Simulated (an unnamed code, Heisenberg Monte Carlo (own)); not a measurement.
# ZrNiF6: the spin model worked by hand

Given the computed couplings of ZrNiF6, work out by hand what they imply, and check the program's own numbers.

Main program and level: unnamed code; PBEsol with U = 6 eV on Ni d; plane-wave spin-polarised DFT, collinear, default PAW files, exchange couplings from one run's states.

In doubt: couplings from runs with rigid moments are approximate, which bears on exchange couplings and what follows from them.

### 1. The structure

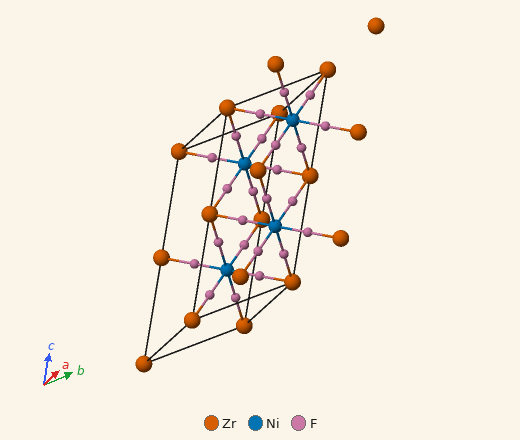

Start, viewed from a free direction; zirconium orange, nickel blue, fluorine pink. 2×1×1 cells are drawn. Bonds to atoms that aren't drawn are left out. Some periodic images of atoms are drawn too.

### 2. What the run gave

Contents of input.yaml:

```yaml
crystal:
  lattice:
    - [0.0, 3.9955591, 3.9955591]
    - [3.9955591, 0.0, 3.9955591]
    - [7.9911182, 7.9911182, 0.0]
  atoms:
    - { symbol: Zr, position: [0.0, 0.0, 0.0] }
    - { symbol: Zr, position: [0.0, 0.0, 0.5] }
    - { symbol: Ni, position: [0.5, 0.5, 0.25], spin: 1.8 }
    - { symbol: Ni, position: [0.5, 0.5, 0.75], spin: -1.8 }
    - { symbol: F, position: [0.74822976, 0.25177024, 0.12588512] }
    - { symbol: F, position: [0.74822976, 0.25177024, 0.62588512] }
    - { symbol: F, position: [0.25177024, 0.74822976, 0.37411488] }
    - { symbol: F, position: [0.25177024, 0.74822976, 0.87411488] }
    - { symbol: F, position: [0.25177024, 0.74822976, 0.12588512] }
    - { symbol: F, position: [0.25177024, 0.74822976, 0.62588512] }
    - { symbol: F, position: [0.74822976, 0.25177024, 0.37411488] }
    - { symbol: F, position: [0.74822976, 0.25177024, 0.87411488] }
    - { symbol: F, position: [0.25177024, 0.25177024, 0.37411488] }
    - { symbol: F, position: [0.25177024, 0.25177024, 0.87411488] }
    - { symbol: F, position: [0.74822976, 0.74822976, 0.12588512] }
    - { symbol: F, position: [0.74822976, 0.74822976, 0.62588512] }
magnetization:
  spin_polarized: true
kpoints:
  mp_grid: { grid: [6, 6, 3] }
  band_path:
    path:
      - [0.0, 0.0, 0.0]
      - [0.0, 0.0, -0.5]
      - [0.3125, 0.625, 0.125]
      - [0.3125, 0.6875, 0.5]
      - [0.5, 0.5, 0.5]
      - [0.0, 0.0, 0.0]
      - [0.34375, 0.6875, 0.6875]
    npoints: 11
hamiltonian:
  xc: pbesol
  hubbard:
    sites: [{ species: Ni, l: d, u_eff: 6.0, starting_ns: occupation_matrices }]
    projectors: ortho-atomic
scf:
  occupations: { method: fermi_dirac, width: 0.05 }
  lower_state_search: "off"
output:
  write_bands: true
  eigenstates:
    nscf_kmesh: { grid: [8, 8, 4] }
    top_band: c144
    exchange_couplings: { magnetic: [{ species: Ni }], moments: rigid }
checkpoint:
  read: ground.run
```

Command:

```sh
> dft run input.yaml --threads 4 --pin off --max-ram 8192MiB --backend cpu --events-out ev --progress --plain --runs-dir out
```

Numbers of over 12 decimals in the logs are rounded to 6 here.

The program printed:

```text
[...]
k-point 0 ↑: bands = [... 68 lower, 0.1968, 0.1968, 0.3311, 0.3311, 6.4037, 6.4037, 7.1154, 7.1727, ... 14 higher]
  k-point 1 ↑: bands = [... 68 lower, 0.1904, 0.1904, 0.3692, 0.3692, 6.3935, 6.3935, 7.1305, 7.1601, ... 14 higher]
  k-point 2 ↑: bands = [... 68 lower, 0.2845, 0.2978, 0.3827, 0.3832, 6.3940, 6.4222, 7.1528, 7.1600, ... 14 higher]
  k-point 15 ↓: bands = [... 68 lower, 0.3941, 0.4530, 0.4557, 0.4652, 6.4385, 6.4547, 7.1837, 7.1959, ... 14 higher]
Occupation matrices written to <dir>
[key lines of the parts left out:]
SCF converged after 17 iterations
Magnetization: 0.0000 μB (72.0000 up, 72.0000 down)
Free energy (F): -29484.483007 eV
Fermi energy:    3.448601 eV
```

Elapsed: 91 s, on 4 threads of Intel Xeon Platinum 8488C (Sapphire Rapids), shared host; peak memory 2.9 GiB.

This run about the antiferromagnetic state, at rigid moments, gave the couplings below. The convention is E = −Σ J_ij e_i·e_j over ordered pairs of unit vectors, so every pair counts twice and J > 0 favours parallel moments. The Ni atoms that carry the moments see the same couplings, so one of them stands for all; s is +1 for neighbours whose moment is parallel in this state and −1 for opposed ones.

```
distance (Å)  neighbours z   s  J (meV)
        5.65             6  +1  -0.0178
        5.65             6  -1  -0.0172
        7.99             6  -1   -0.211
```

Shells beyond 7.99 Å are left out: from this cut on the running sum stays, over the next shells, within 2.5 % of the sum out to 9.8 Å, so closeness to the program's value is partly built in; the exercise shows the formula.

### 3. Mean-field temperature

In mean field each spin sees h = 2 J₀ m along its own direction, with J₀ = Σ z s J (the 2 comes from counting each pair twice). For classical unit spins m = coth x − 1/x with x = h/k_BT, which is x/3 for small x, so order sets in at k_BT = 2 J₀/3.

| distance (Å) | z × s × J | term (meV) | running J₀ (meV) | 2 J₀/3k_B (K) |
| --- | --- | --- | --- | --- |
| 5.65 | 6 × (+1) × (-0.0178) | -0.107 | -0.107 | -0.826 |
| 5.65 | 6 × (-1) × (-0.0172) | 0.103 | -0.00360 | -0.0279 |
| 7.99 | 6 × (-1) × (-0.211) | 1.27 | 1.26 | 9.77 |

With k_B = 0.08617 meV/K: T = 2 × 1.262 / (3 × 0.08617) = 9.77 K. The program, summing all shells, gives 9.82 K.

### 4. Energies of other orders

The energy of a collinear order is −Σ z s J a spin, with the signs s of that order. Summed by program over every pair out to 9.8 Å, against the free energies of self-consistent runs at a smearing of 0.05 eV (meV a magnetic atom, above «antiferro q=(0,0,1/2) +−»; q in fractions of the reciprocal vectors of the smallest cell):

| typed order | from the couplings | self-consistent | largest moment (μB) |
| --- | --- | --- | --- |
| antiferro q=(0,1/2,1/2) +− | 2.46 | 2.10 | 1.76 |
| ferro + | 2.74 | 2.36 | 1.76 |

### 5. Outcome

- J₀ from the table: 1.26 meV
- mean-field temperature by hand: 9.77 K
- mean-field temperature of the program: 9.82 K

**Reading.** The table gives J₀ = 1.26 meV and a mean-field temperature of 9.77 K, 0.55 % from the program's value. Summed by distance, the neighbours at 7.99 Å support the order most, with 1.27 meV. The negative terms, 1 of 3, work against the order and lower J₀ by 0.107 meV together. The couplings miss the energies of the other orders by up to 17 %; leaving out the last 1 Å of pairs moves the sums by under 0.01 meV. Monte Carlo (own code) at these settings puts a heat-capacity peak at 6.77 K, with an order of 0.22 along this pattern at the lowest temperature, so the peak need not be this order's. Mean field leaves out fluctuations and overshoots; the program gave no Tyablikov temperature for this state.

Caveats: In sibling runs with other settings (strain; 6 of 6 at rigid moments) the mean-field temperature, where this order stays the lowest by its couplings, runs from 6.31 to 15.8 K. This exercise is set only for crystals whose listed pairs give the program's mean-field value within 4 %, so that agreement is no test of the method. Temperatures are for classical spins of fixed length. Couplings at rigid moments can miss size and sign. The cell is a computed entry of a database, at its computed volume; whether it is the phase that this substance takes at low temperature was not checked, so the results belong to this structure alone. The program's own search for lower states was off in the run that this rests on.

[Logs and program files are shortened in this print: banners, set-up blocks, solver, clock and traceback lines can be left out without a mark of their own.]

[Logs are printed without paths, hosts, clocks, repeated set-up lines and the standing remarks that a program may print on its own settings, such as how far it seeks lower states.]

[Hosts, paths, dates, database ids (printed as entryN), source tags and the programs' standing remarks are cut or masked in the printed files.]

[Where a cell is said to come from a database of computed structures, the database is the Materials Project.]
